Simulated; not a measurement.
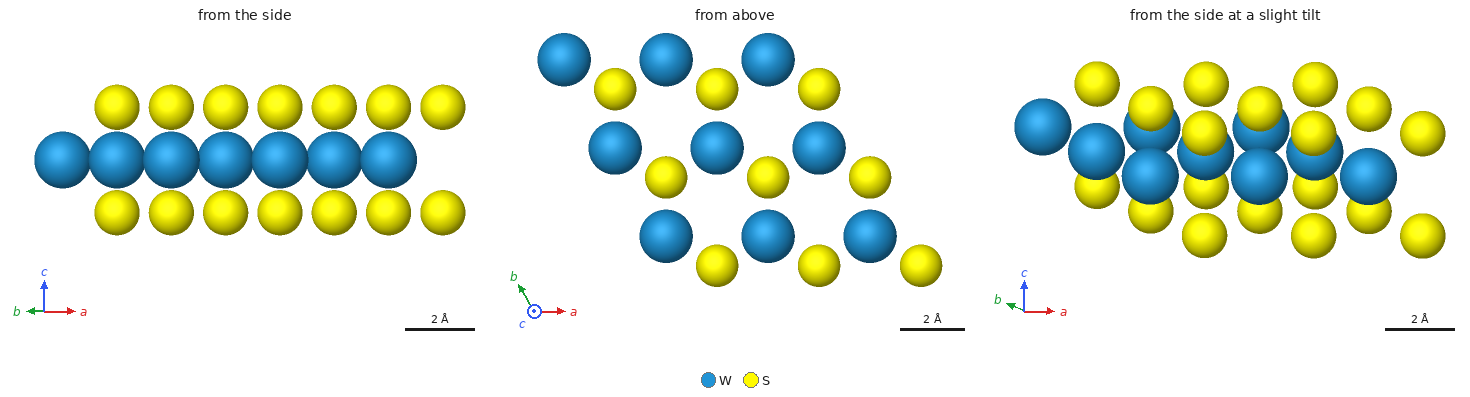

A spheres-only picture of a periodic sheet, seen from the side, from above and from the side at a slight tilt. The surface normal points up in side views; the vacuum is left out. 3×3 cells are drawn in the plane, with atoms at the edges repeated.

The cell holds 1 W, 2 S.

Q: What is exposed at the top and at the bottom?

A: The top face ends in S, the bottom face in S. The two faces are alike.

Q: Give the thickness from the bottom atom to the top atom.

A: About 3.1 Å from the lowest to the highest atom.

Q: Count the planes and say what each contains, starting at the top.

A: Three planes: S / W / S.

Starting structure: a structure listed in the Materials Project. The cell was then strained or its atoms displaced on purpose. It went into a calculation with the program.

Cost: the run behind this (3 atoms in its input, 2 SCF iterations) needed 11 s (wall time) on one thread of Intel Xeon Platinum 8488C (Sapphire Rapids), with a peak memory of 0.45 GiB. The host was shared, and the program was a development build.
